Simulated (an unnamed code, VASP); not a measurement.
## Cross-check of Te2Pd (Merenskyite) between VASP and the unnamed code

Aim: how closely do two programs agree when they are given the same cell, functional and k mesh?

Method: plane waves, with VASP 6.6.1 beside it; single point at PBEsol and single point at PBEsol with D3(BJ), in the unnamed code.

The database entry behind the starting cell has ideal inner coordinates that were not refined, so it need not match the best structure at ambient conditions.

## Step 1: Starting point

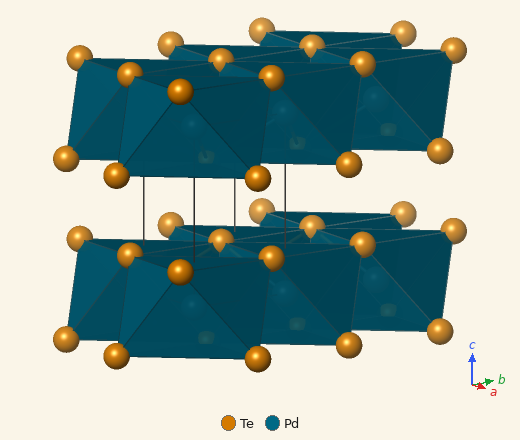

The starting structure, seen slightly off an axis (tellurium orange, palladium blue). 1×2×1 cells are drawn. Some periodic images of atoms are drawn too.

## Step 2: VASP: single point, PBEsol

With cell and atoms fixed, the geometry can't cause a difference; cores, projectors, grids and the points listed under the comparison can.

Lines of VASP's logs that name or quote its potential files are left out.

File INCAR:

```
SYSTEM = Te2Pd
PREC = Accurate
ENCUT = 400
EDIFF = 1E-05
NELM = 100
ISMEAR = 0
SIGMA = 0.05
LREAL = .FALSE.
ALGO = Normal
GGA = PS
NBANDS = 17
LORBIT = 11
LWAVE = .FALSE.
LCHARG = .FALSE.
KPAR = 2
```

File POSCAR:

```
Te2Pd
1.0
    4.0365000000      0.0000000000      0.0000000000
   -2.0182500000      3.4957115424      0.0000000000
    0.0000000000      0.0000000000      5.1262000000
Te Pd
2 1
Direct
    0.6666666667      0.3333333333      0.7500000000
    0.3333333333      0.6666666667      0.2500000000
    0.0000000000      0.0000000000      0.0000000000
```

File KPOINTS:

```
Automatic mesh
0
Gamma
6 6 4
0 0 0
```

Potentials, in the order of the species: Te and Pd (PBE family, release 64).

On the command line:

```bash
mpirun -np 2 vasp_std
```

Numbers of over 12 decimals in the logs are rounded to 6 here.

The program printed:

```text
[banner, memory and clock lines left out]
running    2 mpi-ranks, on    1 nodes
 distrk:  each k-point on    1 cores,    2 groups
 distr:  one band on    1 cores,    1 groups

 POSCAR found type information on POSCAR TePd
 POSCAR found :  2 types and       3 ions
|                                                                             |
|               ----> ADVICE to this user running VASP <----                  |
|                                                                             |
|     You enforced a specific xc type in the INCAR file but a different       |
|     [... a line on the potential file left out ...]
|     I HOPE YOU KNOW WHAT YOU ARE DOING!                                     |
|                                                                             |

 LDA part: xc-table for (Slater+PW92), standard interpolation
 POSCAR, INCAR and KPOINTS ok, starting setup
 FFT: planning ... GRIDC
 FFT: planning ... GRID_SOFT
 FFT: planning ... GRID
 WAVECAR not read
 entering main loop
       N       E                     dE             d eps       ncg     rms          rms(c)
DAV:   1     0.911229777317E+02    0.91123E+02   -0.79788E+03   816   0.890E+02
DAV:   2    -0.105537470812E+02   -0.10168E+03   -0.98925E+02   996   0.187E+02
DAV:   3    -0.143532840529E+02   -0.37995E+01   -0.37694E+01  1023   0.377E+01
DAV:   4    -0.144037264394E+02   -0.50442E-01   -0.50429E-01  1071   0.449E+00
DAV:   5    -0.144047262436E+02   -0.99980E-03   -0.99980E-03  1044   0.546E-01    0.126E+01
DAV:   6    -0.142192074025E+02    0.18552E+00   -0.20479E+00   841   0.144E+01    0.797E+00
DAV:   7    -0.141019676457E+02    0.11724E+00   -0.72068E-01   836   0.991E+00    0.396E+00
DAV:   8    -0.140630596705E+02    0.38908E-01   -0.11717E-01   863   0.330E+00    0.859E-01
DAV:   9    -0.140621660828E+02    0.89359E-03   -0.58238E-03   946   0.608E-01    0.517E-01
DAV:  10    -0.140619344238E+02    0.23166E-03   -0.12790E-03   882   0.225E-01    0.766E-02
DAV:  11    -0.140619040567E+02    0.30367E-04   -0.22710E-04   872   0.105E-01    0.275E-02
DAV:  12    -0.140619048458E+02   -0.78909E-06   -0.12626E-05   449   0.258E-02
   1 F= -.14061905E+02 E0= -.14061111E+02  d E =-.158776E-02
```

Parts of OUTCAR (step 2):

```text
ion  position               nearest neighbor table
   1  0.667  0.333  0.750-   3 2.66   3 2.66   3 2.66   2 3.46   2 3.46   2 3.46   2 3.46   2 3.46
                             2 3.46
   2  0.333  0.667  0.250-   3 2.66   3 2.66   3 2.66   1 3.46   1 3.46   1 3.46   1 3.46   1 3.46
                             1 3.46
   3  0.000  0.000  0.000-   1 2.66   2 2.66   1 2.66   2 2.66   1 2.66   2 2.66

  LATTYP: Found a hexagonal cell.
 ALAT       =     4.0365000000
 C/A-ratio  =     1.2699616004

 Subroutine GETGRP returns: Found 12 space group operations
 (whereof 12 operations were pure point group operations)

The static configuration has the point symmetry D_3d.

 Found     24 irreducible k-points:

   k-points           NKPTS =     24   k-points in BZ     NKDIM =     24   number of bands    NBANDS=     17

   dimension x,y,z NGX =    28 NGY =   28 NGZ =   36
   dimension x,y,z NGXF=    56 NGYF=   56 NGZF=   72

   ENCUT  =  400.0 eV  29.40 Ry    5.42 a.u.   6.58  6.58  8.36*2*pi/ulx,y,z

   NELECT =      22.0000    total number of electrons

 k-points in reciprocal lattice and weights: Automatic mesh
   0.00000000  0.00000000  0.00000000       0.007
   0.16666667 -0.00000000  0.00000000       0.042
   0.33333333 -0.00000000  0.00000000       0.042
   0.50000000  0.00000000  0.00000000       0.021
   0.16666667  0.16666667  0.00000000       0.042
   0.33333333  0.16666667  0.00000000       0.083
   0.33333333  0.33333333  0.00000000       0.014
   0.00000000  0.00000000  0.25000000       0.014
   0.16666667 -0.00000000  0.25000000       0.042
[...]
0.33333333  0.16666667  0.50000000       0.083
   0.33333333  0.33333333  0.50000000       0.014

 average (electrostatic) potential at core
       1 -86.4992       2 -86.4992       3 -73.0711

 E-fermi :   8.3966

 k-point     1 :       0.0000    0.0000    0.0000
  band No.  band energies     occupation
    ...
      6       4.6563      2.00000
      7       4.6563      2.00000
      8       5.9363      2.00000
      9       8.1139      2.00000
     10       8.1139      2.00000
     11       9.1732      0.00000
     12       9.1732      0.00000
     13      10.0710      0.00000
     14      11.2418      0.00000
     15      13.4683      0.00000
    ...

 k-point     2 :       0.1667   -0.0000    0.0000
  band No.  band energies     occupation
    ...
      7       4.5567      2.00000
      8       5.7121      2.00000
      9       6.5398      2.00000
     10       7.1907      2.00000
     11       8.3455      1.85159
     12       9.8625      0.00000
     13       9.9855      0.00000
     14      12.4152      0.00000
     15      13.8420      0.00000
     16      15.0951      0.00000
    ...

 k-point     3 :       0.3333   -0.0000    0.0000
  band No.  band energies     occupation
    ...
      7       4.4804      2.00000
      8       5.1567      2.00000
      9       5.7370      2.00000
     10       5.9505      2.00000
     11       6.8294      2.00000
     12       9.1208      0.00000
     13      10.4938      0.00000
     14      12.0999      0.00000
     15      14.6554      0.00000
     16      14.8197      0.00000
    ...

  Total        1.0924621      1.0924621      0.8020406      0.0000000     -0.0000000      0.0000000
  in kB       24.1980772     24.1980772     17.7652306      0.0000000     -0.0000000      0.0000000
  external PRESSURE =      22.0537950 kB  Pullay stress =       0.0000000 kB

  energy-cutoff  :      400.00
  volume of cell :       72.33
      direct lattice vectors                 reciprocal lattice vectors
     4.036500000  0.000000000  0.000000000     0.247739378  0.143032397  0.000000000
    -2.018250000  3.495711542  0.000000000     0.000000000  0.286064793  0.000000000
     0.000000000  0.000000000  5.126200000     0.000000000  0.000000000  0.195076275

 POSITION                                       TOTAL-FORCE (eV/Angst)
 -----------------------------------------------------------------------------------
      2.01825      1.16524      3.84465        -0.000000      0.000000     -0.755916
     -0.00000      2.33047      1.28155         0.000000      0.000000      0.755916
      0.00000      0.00000      0.00000        -0.000000      0.000000      0.000000
 -----------------------------------------------------------------------------------
    total drift:                               -0.000000     -0.000000     -0.000000

  FREE ENERGIE OF THE ION-ELECTRON SYSTEM (eV)
  ---------------------------------------------------
  free  energy   TOTEN  =       -14.0619048458 eV

  energy  without entropy=      -14.0603170817  energy(sigma->0) =      -14.06111096

 total charge
# of ion       s       p       d       tot
------------------------------------------
    1        1.405   1.854   0.065   3.324
    2        1.405   1.854   0.065   3.324
    3        0.494   0.629   8.542   9.665
--------------------------------------------------
tot          3.304   4.338   8.672  16.313

[... 3 further parts left out ...]
```

The run ends at a pressure of 2.21 GPa, with forces up to 0.76 eV/Å.

## Step 3: unnamed code: single point, PBEsol

The unnamed code runs on its default PAW (the set named soft_2) files.

The same cell, functional, mesh and smearing now go to the unnamed code, which takes its cutoff from its data sets.

File input.yaml:

```yaml
crystal:
  lattice:
    - [4.0365, 0.0, 0.0]
    - [-2.01825, 3.4957115424, 0.0]
    - [0.0, 0.0, 5.1262]
  atoms:
    - { symbol: Te, position: [0.6666666667, 0.3333333333, 0.75] }
    - { symbol: Te, position: [0.3333333333, 0.6666666667, 0.25] }
    - { symbol: Pd, position: [0.0, 0.0, 0.0] }
hamiltonian:
  xc: pbesol
  pseudopotentials: { kind: paw }
kpoints:
  mp_grid: { grid: [6, 6, 4] }
scf:
  occupations: { method: gaussian, width: 0.05 }
  n_extra_bands: 4
output:
  forces: true
  stress: true
  eigenvalues: true
```

On the command line:

```bash
dft run input.yaml --threads 2 --pin off --max-ram 4608MiB --backend cpu --events-out ev --progress --plain --runs-dir out
```

The program printed:

```text
scf.n_extra_bands = 4 over 25 filled bands (N_el = 50.0): the run solves 29 bands
Engine: dft, x86_64-unknown-linux-gnu
Pseudopotentials: kind: paw
Pseudopotential: Te, paw, valence charge 16, recommended cutoff 420 eV (normal), Te.paw
Pseudopotential: Pd, paw, valence charge 18, recommended cutoff 420 eV (normal), Pd.paw
Functional definition: PBEsol
  exchange = pbesol_x
  correlation = pbesol_c
Crystal: 3 atoms, lattice volume = 72.333 Å³
Basis set: ecut = 420 eV, 1409 PW (Γ), exchange–correlation on 54×54×72 points (8 copies of the dense FFT grid, shifted against one another)
Bands: 29, of which v1, the nominal top of the filled ones, is band 25 counted from 1 (24 counted from 0)
Symmetry: 12 space group operations
Space group: P-3m1 (ITA 164), of the structure as read, at distance tolerance 4.2e-5 Å
k-points: 24 of 144
Non-local potential: Te, projectors of the file, l = 0: 2, l = 1: 2, l = 2: 2, l = 3: 2
Non-local potential: Pd, projectors of the file, l = 0: 2, l = 1: 2, l = 2: 2, l = 3: 1
PAW form: soft (Blöchl's): semilocal exchange-correlation on the pseudo side does not see the compensation charge
PAW frozen core: Te, regenerated for the run's functional, and the local potential with it (the file was generated under x = pbe(κ = 0.804, μ = 0.219515), c = pbe(β = 0.066725))
PAW frozen core: Pd, regenerated for the run's functional, and the local potential with it (the file was generated under x = pbe(κ = 0.804, μ = 0.219515), c = pbe(β = 0.066725))
PAW one-centre angular grid: Te, 590 points (default); XC on 64 Gauss nodes
PAW one-centre angular grid: Pd, 590 points (default); XC on 64 Gauss nodes
Initial density: superposition of atomic densities (neutral atoms: chi_scale 0, normalization atom), corrected by the library's trained network
Initial wavefunctions: pseudopotential atomic-orbital guess
Functional: x = pbesol(κ = 0.804, μ = 0.123457), c = pbesol(β = 0.046)
SCF iter   1: F=—  HF=-20710.721762 eV  |F-HF|=—  |Δ(HF+E_count)|=         —  Δρ=7.14e-3  dr2=4.64e-2  ethr=1.77e-3  ⟨swp⟩=6.3  Hψ=3002  notcnv=0
preconditioner: auto → LDOS  [insulator: Δε(μ)=0.092 eV  Ē_g=8.199 eV  σ=0.050 eV  W_gap=0.80  n_scr=22 (ndim 8)  ℏωp=20.5 eV  f_vac=0.014  D(μ)=1.51/eV (n_scr^D=8)  ε∞_Penn≈7.2  β→1.0]
SCF iter   2: F=—  HF=-20710.717441 eV  |F-HF|=—  |Δ(HF+E_count)|=   4.32e-3  Δρ=4.12e-3  dr2=9.75e-3  ethr=9.27e-5  ⟨swp⟩=2.0  Hψ=1556  notcnv=0  defer=3
SCF iter   3: F=—  HF=-20710.714361 eV  |F-HF|=—  |Δ(HF+E_count)|=   3.08e-3  Δρ=8.48e-4  dr2=5.00e-4  ethr=1.95e-5  ⟨swp⟩=2.2  Hψ=1363  notcnv=0  defer=3
SCF iter   4: F=—  HF=-20710.714276 eV  |F-HF|=—  |Δ(HF+E_count)|=   8.51e-5  Δρ=2.04e-4  dr2=4.91e-5  ethr=1.00e-6  ⟨swp⟩=2.0  Hψ=1196  notcnv=0  defer=3
SCF iter   5: F=—  HF=-20710.714270 eV  |F-HF|=—  |Δ(HF+E_count)|=   6.35e-6  Δρ=5.49e-5  dr2=1.73e-6  ethr=9.82e-8  ⟨swp⟩=2.0  Hψ=1196  notcnv=0  defer=3
SCF iter   6: F=-20710.714271 eV  HF=-20710.714271 eV  |F-HF|=1.82e-8  |Δ(HF+E_count)|=   8.71e-7  Δρ=1.03e-5  dr2=6.14e-8  ethr=2.00e-10  ⟨swp⟩=5.1  Hψ=3190  notcnv=0
SCF 1 converged in 6 iterations: F = -20710.714271 eV  dr2 = 6.14e-8
  greatest PAW one-centre occupation: 0.999 electrons in one spin orbital (limit 2), on the Pd atom at site 2 (counted from 0), in its partial waves of l = 0
SCF converged after 6 iterations
Free energy (F): -20710.714271 eV
Harris-Foulkes:  -20710.714271 eV  (|F-HF|=1.82e-8)
Internal energy: -20710.712677 eV  (E = F + TS)
E sigma→0 (E₀):  -20710.713474 eV
Entropy (-TS):   -0.001594 eV (-0.531 meV/atom)
Fermi energy:    13.073929 eV
--- Per-component energies (eV) ---
  E_band       = -685.853732
  E_kinetic    = 878.341059
  E_local      = -4855.715600  (includes V_loc(G=0)·N_el)
  E_nonlocal   = -397.109878
  E_hartree    = 2600.662738
  E_xc         = -416.427569
  E_vxc        = -422.203752  (∫ρ·V_xc dr)
  E_paw        = -12854.534333  (= ΣΔE_a)
  E_vpaw       = -1090.498998  (= ΣTr[D̂ρ^β])
  E_aug_tail   = -0.000129  (compensation charges beyond the density's cutoff)
  E_ewald      = -5666.981118
  E_core_change = 1.052154  (= ΣΔE_core)
  E_smearing   = -0.001594  (= −TS)
  E_closure    = -0.000000  (closes the sum)
  Σ components = -20710.714271   (vs F -20710.714271, Δ=0.00e0)
--- Forces (eV/Å), atoms counted from 1 ---
  atom   1  Te    -0.00000000     0.00000000    -0.74383828
  atom   2  Te     0.00000000     0.00000000     0.74383828
  atom   3  Pd     0.00000000     0.00000000     0.00000000
  max |Σ_I F_I| component: 1.05e-30 eV/Å
--- Stress (GPa, compression-positive) ---
        2.530096      -0.000000      -0.000000
        0.000000       2.530096       0.000000
       -0.000000       0.000000       1.875152
  P = ⅓ Tr σ = 2.3118 GPa (23.118 kbar)
--- Band table (eV; the first three rows and the last of 24) ---
  k-point 0: bands = [... 21 lower, 10.6051, 12.7865, 12.7865, 13.8465, 13.8465, 14.7506, 15.9201, 18.1412]
  k-point 1: bands = [... 21 lower, 10.7035, 12.4076, 12.4076, 13.5433, 14.3852, 14.3852, 16.4437, 18.7791]
  k-point 2: bands = [... 21 lower, 11.0813, 12.0973, 12.1449, 12.1449, 14.8620, 14.8620, 17.4924, 18.3343]
  k-point 23: bands = [... 21 lower, 9.2535, 9.5766, 10.2684, 10.2684, 15.4311, 15.4311, 20.1391, 20.2246]
```

It took 0.81 s on 2 threads of Intel Xeon 6975P-C (Granite Rapids), shared host; peak memory 0.42 GiB; 1.4 s of CPU time.

Reading the cycles: dr2 is the Hartree energy of the density residual (eV), the measure of convergence; HF is the Harris–Foulkes estimate of the energy, which meets the free energy F at convergence.

The run ends at a pressure of 2.31 GPa, with forces up to 0.74 eV/Å.

## Step 4: Comparison

Known differences besides the PAW data sets themselves: the data sets hold 50 valence electrons in the unnamed code (default PAW (the set named soft_2) files) and 22 in VASP; the cutoff is 420 eV in the unnamed code and 400 eV in VASP; the unnamed code makes its cores anew for this functional, VASP keeps those of its PBE data sets; VASP leaves aspherical gradient terms in its spheres out (LASPH is not set), the unnamed code keeps them. Total energies have different zeros and are not compared.

Both answers:

```
      quantity  unnamed  VASP  difference
pressure (GPa)    2.31  2.21       +0.11
```

Forces (eV/Å; atoms numbered as in POSCAR):

```
atom       unnamed x, y, z          VASP x, y, z
 Te1  0.000, 0.000, -0.744  0.000, 0.000, -0.756
 Te2   0.000, 0.000, 0.744   0.000, 0.000, 0.756
 Pd3   0.000, 0.000, 0.000   0.000, 0.000, 0.000
```

The forces differ by 5.7 meV/Å r.m.s., which is 1.6 % of the r.m.s. force of 0.36 eV/Å (both taken over all components). The unnamed code's pressure holds a Pulay correction of 0.04 GPa; VASP's holds none.

[end of part 1 of 2]

[Lines on the potential files, build, host, timing and source positions are cut from VASP's logs without a mark.]

[Logs are printed without paths, hosts, clocks, repeated set-up lines and the standing remarks that a program may print on its own settings, such as how far it seeks lower states.]

[Hosts, paths, dates, database ids (printed as entryN), source tags and the programs' standing remarks are cut or masked in the printed files.]
